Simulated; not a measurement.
**Single-point calculation of Al16Ga16As31S (part 1 of 3)**

The run: single-point calculation of Al16Ga16As31S (defect cell, 64 atoms in the cell). Method and program: DFT PBE, scalar-relativistic, plane waves, PAW, spin-polarised.

The structure derives from a Materials Project entry.

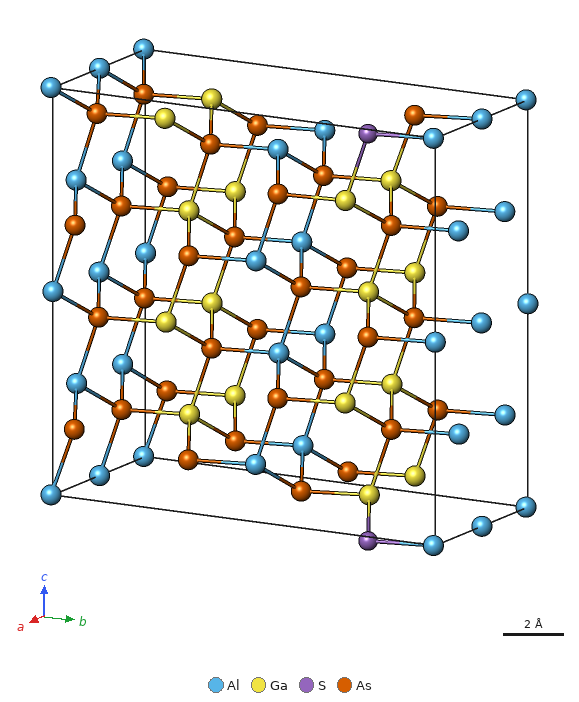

Figure 1. The structure as given in the input (ball-and-stick view of the cell of the calculation, seen slightly off an axis). An atom can appear more than once, as a periodic image.

**Summary**

| quantity | value |
| --- | --- |
| outcome | converged |
| electrons treated | 727 |
| free energy | −220595.9448 eV |
| Fermi energy | 8.109 eV |
| gap on the k-point mesh | none (metallic) |
| net moment of the cell | 0.00 μB |
| integrated absolute moment | 0.00 μB |
| largest force (length of the vector) | 0.006 eV/Å |
| hardware | 8 threads of Intel Xeon @ 2.50GHz (Skylake/Cascade Lake), 189 GiB of memory available, shared host |
| wall time | 6 min (CPU time 46 min) |
| peak memory | 9.3 GiB |

The program warns: some starting moments were not kept.

**Input**
```yaml
crystal:
  lattice:
    - [-8.022645, 0.0, 1.0e-06]
    - [2.005661, 1.157969, -13.091757]
    - [1.0e-06, -13.895629, 1.0e-06]
  atoms:
    - { symbol: Al, position: [0.6238712674, 0.4981251849, 0.8750987747] }
    - { symbol: Al, position: [0.125251882, 0.4994796048, 0.874843767] }
    - { symbol: Al, position: [0.3746511565, 0.4997718624, 0.6243383646] }
    - { symbol: Al, position: [0.2499130402, 0.0004675036, 0.7495282935] }
    - { symbol: Al, position: [0.8752829934, 0.5014684056, 0.6256412075] }
    - { symbol: Al, position: [0.7496302972, 0.0005564787, 0.7494530061] }
    - { symbol: Al, position: [0.1251540845, 0.4995742072, 0.3746183622] }
    - { symbol: Al, position: [-0.0003878386, 0.0004328149, 0.4997086289] }
    - { symbol: Al, position: [0.6245051553, 0.5005258808, 0.3751275121] }
    - { symbol: Al, position: [0.4998240617, -0.0001050574, 0.4998078627] }
    - { symbol: Al, position: [0.8749876343, 0.5002510018, 0.1255990271] }
    - { symbol: Al, position: [0.7498003637, 0.0018274247, 0.2504077383] }
    - { symbol: Al, position: [0.3755209706, 0.5029590844, 0.12479174] }
    - { symbol: Al, position: [0.250252699, 0.0011439183, 0.2502087518] }
    - { symbol: Al, position: [0.4998063712, 0.0012736541, 0.0006230404] }
    - { symbol: Al, position: [-0.0012540964, -0.0047747991, -0.0003725372], spin: 0.2 }
    - { symbol: Ga, position: [0.8140239964, 0.2483024533, 0.9382247582] }
    - { symbol: Ga, position: [0.3112526108, 0.2489169585, 0.9383047513] }
    - { symbol: Ga, position: [0.5630231091, 0.2501648961, 0.6876762207] }
    - { symbol: Ga, position: [0.4372676249, 0.7480374906, 0.8116747883] }
    - { symbol: Ga, position: [0.0627733228, 0.2502620987, 0.6874377629] }
    - { symbol: Ga, position: [0.9378455409, 0.7506095877, 0.810806958], spin: 0.2 }
    - { symbol: Ga, position: [0.3127431455, 0.2500728226, 0.4375812719] }
    - { symbol: Ga, position: [0.1873123996, 0.749847178, 0.5624093116] }
    - { symbol: Ga, position: [0.8131919384, 0.2511040919, 0.4382130037] }
    - { symbol: Ga, position: [0.6884378472, 0.7502465188, 0.56254865] }
    - { symbol: Ga, position: [0.0634097051, 0.2496560694, 0.1865572785] }
    - { symbol: Ga, position: [0.9374521866, 0.7495479919, 0.3134448665] }
    - { symbol: Ga, position: [0.5624830569, 0.2517404497, 0.1879109182] }
    - { symbol: Ga, position: [0.4382421319, 0.7509002966, 0.3122673712] }
    - { symbol: Ga, position: [0.6846010377, 0.7514111268, 0.0641073154], spin: 0.2 }
    - { symbol: Ga, position: [0.1921138455, 0.751540045, 0.064106193], spin: 0.2 }
    - { symbol: S, position: [0.9540929782, 0.8136132705, 0.9840928143], spin: 0.2 }
    - { symbol: As, position: [0.4540258695, 0.8142383569, 0.9823052677] }
    - { symbol: As, position: [0.7028495467, 0.8134101972, 0.7350087915] }
    - { symbol: As, position: [0.5786172945, 0.3104767618, 0.8599723606] }
    - { symbol: As, position: [0.204475227, 0.8131388085, 0.7349228031] }
    - { symbol: As, position: [0.0784264775, 0.3123047139, 0.8593207367] }
    - { symbol: As, position: [0.4536850147, 0.8127762506, 0.4846684587] }
    - { symbol: As, position: [0.328729176, 0.3127798639, 0.6092346863] }
    - { symbol: As, position: [0.9537852083, 0.8132600815, 0.484563102] }
    - { symbol: As, position: [0.8290105063, 0.3141962637, 0.6101153958] }
    - { symbol: As, position: [0.2020006295, 0.8140613517, 0.2346847795] }
    - { symbol: As, position: [0.0786454569, 0.3121556345, 0.3585563936] }
    - { symbol: As, position: [0.7059755322, 0.8146419568, 0.234679148] }
    - { symbol: As, position: [0.5786841611, 0.3135234365, 0.3596064951] }
    - { symbol: As, position: [0.8288030181, 0.3130281497, 0.1091401121] }
    - { symbol: As, position: [0.3289894399, 0.315066632, 0.1088614155] }
    - { symbol: As, position: [0.7662455978, 0.0590101172, 0.9218905445] }
    - { symbol: As, position: [0.2627555385, 0.0594239736, 0.9218801347] }
    - { symbol: As, position: [0.5151457644, 0.0619954383, 0.6714231453] }
    - { symbol: As, position: [0.3904236882, 0.5603588033, 0.7964045478] }
    - { symbol: As, position: [0.0151415474, 0.0619042713, 0.6714942773] }
    - { symbol: As, position: [0.8900522927, 0.5625271511, 0.7987582525] }
    - { symbol: As, position: [0.2653762552, 0.0619538004, 0.4217759054] }
    - { symbol: As, position: [0.1402282297, 0.5616660657, 0.5464412992] }
    - { symbol: As, position: [0.7652141358, 0.0627235896, 0.4220544592] }
    - { symbol: As, position: [0.6404332726, 0.5621646678, 0.5469319194] }
    - { symbol: As, position: [0.014933731, 0.0599412281, 0.1700638256] }
    - { symbol: As, position: [0.8903078777, 0.5616790815, 0.2969204106] }
    - { symbol: As, position: [0.515167964, 0.0630826186, 0.1718128958] }
    - { symbol: As, position: [0.3904733902, 0.5626708456, 0.2965502443] }
    - { symbol: As, position: [0.6429528723, 0.5632877939, 0.0458700807] }
    - { symbol: As, position: [0.13858613, 0.5636144597, 0.04587109] }
magnetization:
  spin_polarized: true
basis:
  ecutwfc: 420
  fft_grid_basis: typed
kpoints:
  mp_grid: { grid: [2, 1, 1] }
hamiltonian:
  xc: pbe
  pseudopotentials: { kind: paw }
scf:
  occupations: { method: gaussian, width: 0.05 }
output:
  forces: true
  stress: false
  eigenvalues: true
  bader: true
  write_density: true
  volumetric_format: npy
  populations: true
```

Command:
```bash
dft run input.yaml --threads 8 --pin off --max-ram 16384MiB --backend cpu --events-out ev --progress --plain --runs-dir out
```

**Output**
```
Engine: dft, x86_64-unknown-linux-gnu
Pseudopotentials: kind: paw
Pseudopotential: Al, paw, valence charge 3, recommended cutoff 420 eV (normal), Al.paw
Pseudopotential: Ga, paw, valence charge 13, recommended cutoff 420 eV (normal), Ga.paw
Pseudopotential: S, paw, valence charge 6, recommended cutoff 420 eV (normal), S.paw
Pseudopotential: As, paw, valence charge 15, recommended cutoff 420 eV (normal), As.paw
Functional definition: PBE
  parameter kappa = 0.804
  parameter beta = 0.06672455060314922
  exchange = pbe_x(kappa = kappa, mu = beta*pi^2/3)
  correlation = pbe_c(beta = beta)
Crystal: 64 atoms, lattice volume = 1459.465 Å³
Basis set: ecut = 420 eV, 28541 PW (Γ), exchange–correlation on 108×180×192 points (8 copies of the dense FFT grid, shifted against one another)
Bands: 437, of which v1, the nominal top of the filled ones, is band 364 counted from 1 (363 counted from 0)
Symmetry: 1 space group operations
Space group: P1 (ITA 1), of the structure as read, at distance tolerance 1.1e-4 Å
Magnetic group: BNS 1.1 (UNI 1), of the structure as read, at distance tolerance 1.1e-4 Å
k-points: 2
Non-local potential: Al, projectors of the file, l = 0: 2, l = 1: 2, l = 2: 1
Non-local potential: Ga, projectors of the file, l = 0: 2, l = 1: 2, l = 2: 3, l = 3: 1
Non-local potential: S, projectors of the file, l = 0: 2, l = 1: 2, l = 2: 2
Non-local potential: As, projectors of the file, l = 0: 2, l = 1: 2, l = 2: 3, l = 3: 1
PAW form: soft (Blöchl's): semilocal exchange-correlation on the pseudo side does not see the compensation charge
PAW one-centre angular grid: Al, 110 points (default); XC on 64 Gauss nodes
PAW one-centre angular grid: Ga, 590 points (default); XC on 64 Gauss nodes
PAW one-centre angular grid: S, 110 points (default); XC on 64 Gauss nodes
PAW one-centre angular grid: As, 590 points (default); XC on 64 Gauss nodes
Initial density: superposition of atomic densities (chi_scale 0.1, normalization cell, long waves kept (reshape's long-wave potential 0.28 eV rms))
Starting moments: Σ|m| = 1 μB on 5 of 64 sites
Initial wavefunctions: pseudopotential atomic-orbital guess
Functional: x = pbe(κ = 0.804, μ = 0.2195149727645171), c = pbe(β = 0.06672455060314922)
SCF iter   1: F=—  HF=-220604.007653 eV  |F-HF|=—  |Δ(HF+E_count)|=         —  Δρ=1.97e-2 (↑1.97e-2 ↓1.97e-2)  dr2=3.68e1  dr2_m=2.49e-1  M=0.000 μB ∫|m|=0.129 μB  β_m=0.30  ethr=3.10e-3  ⟨swp⟩=6.0  Hψ=6633  notcnv=0  defer=8
preconditioner: auto → Resta (q_TF=auto, 2.429 Å⁻¹)  ε∞=3.7  [insulator: Δε(μ)=0.482 eV  Ē_g=12.109 eV  σ=0.050 eV  W_gap=1.00  n_scr=358 (ndim 8)  ℏωp=19.8 eV  f_vac=0.000  D(μ)=0.00/eV (n_scr^D=0)  ε∞_Penn≈3.7]
spin=Collinear: Resta preconditioning applied to the charge; magnetization (m = ρ↑ − ρ↓) channel mixes plain (no charge-response kernel on spin).
SCF iter   2: F=—  HF=-220599.101928 eV  |F-HF|=—  |Δ(HF+E_count)|=    4.91e0  Δρ=1.45e-2 (↑1.43e-2 ↓1.45e-2)  dr2=1.54e1  dr2_m=1.25e-1  M=0.000 μB ∫|m|=0.101 μB  β_m=0.30  ethr=3.10e-3  ⟨swp⟩=2.5  Hψ=2052  notcnv=0  defer=258
SCF iter   3: F=—  HF=-220596.071617 eV  |F-HF|=—  |Δ(HF+E_count)|=    3.03e0  Δρ=5.84e-3 (↑5.49e-3 ↓5.84e-3)  dr2=2.17e0  dr2_m=6.25e-2  M=0.000 μB ∫|m|=0.083 μB  β_m=0.30  ethr=2.12e-3  ⟨swp⟩=4.0  Hψ=4094  notcnv=0  defer=266
SCF iter   4: F=—  HF=-220595.888603 eV  |F-HF|=—  |Δ(HF+E_count)|=   1.83e-1  Δρ=2.43e-3 (↑2.43e-3 ↓2.05e-3)  dr2=2.76e-1  dr2_m=3.11e-2  M=0.000 μB ∫|m|=0.063 μB  β_m=0.30  ethr=2.99e-4  ⟨swp⟩=6.5  Hψ=2394  notcnv=0  defer=266
SCF iter   5: F=—  HF=-220595.891423 eV  |F-HF|=—  |Δ(HF+E_count)|=   2.82e-3  Δρ=1.65e-3 (↑1.65e-3 ↓1.59e-3)  dr2=9.58e-2  dr2_m=1.56e-2  M=0.000 μB ∫|m|=0.048 μB  β_m=0.30  ethr=3.80e-5  ⟨swp⟩=2.8  Hψ=2886  notcnv=0  defer=259
SCF iter   6: F=—  HF=-220595.931429 eV  |F-HF|=—  |Δ(HF+E_count)|=   4.00e-2  Δρ=8.95e-4 (↑8.10e-4 ↓8.95e-4)  dr2=1.25e-2  dr2_m=7.77e-3  M=0.000 μB ∫|m|=0.037 μB  β_m=0.30  ethr=1.32e-5  ⟨swp⟩=2.0  Hψ=2344  notcnv=0  defer=259
SCF iter   7: F=—  HF=-220595.941346 eV  |F-HF|=—  |Δ(HF+E_count)|=   9.92e-3  Δρ=5.89e-4 (↑5.89e-4 ↓5.78e-4)  dr2=3.03e-3  dr2_m=3.89e-3  M=0.000 μB ∫|m|=0.028 μB  β_m=0.30  ethr=1.72e-6  ⟨swp⟩=2.0  Hψ=2943  notcnv=0  defer=259
Mixer restart at iter 7: flushing history
spin-set hold released at iteration 7 (site moments contracting): the magnetisation degrees of freedom join the quasi-Newton model from the next iteration; the mixer history was flushed
SCF iter   8: F=—  HF=-220595.942612 eV  |F-HF|=—  |Δ(HF+E_count)|=   1.27e-3  Δρ=4.22e-4 (↑4.22e-4 ↓4.14e-4)  dr2=1.44e-3  dr2_m=1.95e-3  M=0.000 μB ∫|m|=0.022 μB  β_m=0.65  ethr=4.17e-7  ⟨swp⟩=2.0  Hψ=1680  notcnv=0  defer=259
SCF iter   9: F=—  HF=-220595.945090 eV  |F-HF|=—  |Δ(HF+E_count)|=   2.48e-3  Δρ=5.08e-5 (↑5.08e-5 ↓5.04e-5)  dr2=3.51e-4  dr2_m=6.68e-6  M=0.000 μB ∫|m|=0.005 μB  β_m=0.63  ethr=1.98e-7  ⟨swp⟩=2.0  Hψ=2323  notcnv=0  defer=259
SCF iter  10: F=—  HF=-220595.945256 eV  |F-HF|=—  |Δ(HF+E_count)|=   1.65e-4  Δρ=2.54e-5 (↑2.39e-5 ↓2.54e-5)  dr2=4.39e-5  dr2_m=1.38e-6  M=0.000 μB ∫|m|=0.002 μB  β_m=0.82  ethr=4.83e-8  ⟨swp⟩=2.0  Hψ=1935  notcnv=0  defer=259
SCF iter  11: F=—  HF=-220595.944812 eV  |F-HF|=—  |Δ(HF+E_count)|=   4.44e-4  Δρ=8.21e-6 (↑8.21e-6 ↓7.10e-6)  dr2=1.01e-5  dr2_m=1.87e-8  M=0.000 μB ∫|m|=0.000 μB  β_m=0.70  ethr=6.04e-9  ⟨swp⟩=2.0  Hψ=3202  notcnv=0  defer=259
SCF iter  12: F=—  HF=-220595.944814 eV  |F-HF|=—  |Δ(HF+E_count)|=   2.43e-6  Δρ=2.53e-6 (↑2.53e-6 ↓2.40e-6)  dr2=4.25e-7  dr2_m=9.99e-9  M=0.000 μB ∫|m|=0.000 μB  β_m=0.79  ethr=1.40e-9  ⟨swp⟩=2.0  Hψ=2943  notcnv=0  defer=259
SCF iter  13: F=—  HF=-220595.944814 eV  |F-HF|=—  |Δ(HF+E_count)|=   3.12e-7  Δρ=1.14e-6 (↑1.03e-6 ↓1.14e-6)  dr2=7.21e-8  dr2_m=2.41e-9  M=0.000 μB ∫|m|=0.000 μB  β_m=0.78  ethr=1.38e-11  ⟨swp⟩=13.0  Hψ=9769  notcnv=0
SCF iter  14: F=-220595.944814 eV  HF=-220595.944814 eV  |F-HF|=1.44e-8  |Δ(HF+E_count)|=   5.59e-9  Δρ=5.08e-7 (↑5.08e-7 ↓4.81e-7)  dr2=1.57e-8  dr2_m=6.23e-10  M=0.000 μB ∫|m|=0.000 μB  ethr=9.92e-12  ⟨swp⟩=4.2  Hψ=5142  notcnv=0
SCF 1 converged in 14 iterations: F = -220595.944814 eV  dr2 = 1.57e-8
  greatest PAW one-centre occupation: 0.999 electrons in one spin orbital (limit 2), on the As atom at site 33 (counted from 0), in its partial waves of l = 2
```

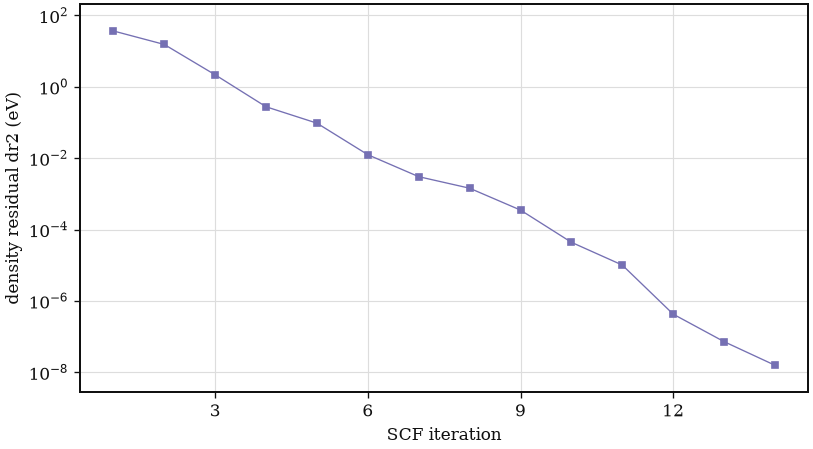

Figure 2. Convergence of the self-consistent field: density residual dr2 against the SCF iteration. The residual falls at every step.

```
WARN: the starting moments were not kept: the SCF closed with an absolute magnetisation of 7.5e-5 μB, where they sum to 1 μB in size (5 sites). That is at most 0.1 of that sum. Measured as dr2_m measures the in/out step, that magnetisation stands 8.9e-11 eV from none, at or under the dr2_threshold of 1.0e-7 eV: it is no larger than a step whose dr2_m would equal this threshold. The system may hold no moment; this SCF shows only that its start led to no more than that. To try another start: raise the starting moments (crystal.atoms[].spin, magnetization.per_species, magnetization.initial_magnetization, or on a non-collinear deck that types none of these the spinor_matrix: blocks that start its atoms; where the total moment is fixed, keep their sum and leave initial_magnetization as it is; typed ones take the place of any that the run laid by itself, positive ones on a crystal's lanthanoids without a Hubbard term where scf.initial_density.shell_occupations: [] is typed) or, if the notice of its spin-set hold's release reads "site moments contracting" or "site moments show no strong build", lengthen the hold (scf.mixing.spin_hold: { on: { confirm: 4 } }). Each may lead to a state that holds a moment. A second SCF, from the converged charge density, with the starting moments and any scf.initial_density.shell_occupations laid on it anew, would have followed, and was not run: the deck does not ask for one (magnetization.retry_lost_moments is false, the default). To let it run, set magnetization.retry_lost_moments: true and run the deck again, where that key's refused combinations let it; where memory then withholds it, that run's warning says so.
SCF converged after 14 iterations
Magnetization: 0.0000 μB (363.5000 up, 363.5000 down)
Absolute magnetization: 0.0001 μB (∫|ρ↑−ρ↓|, with the PAW one-centre terms)
```
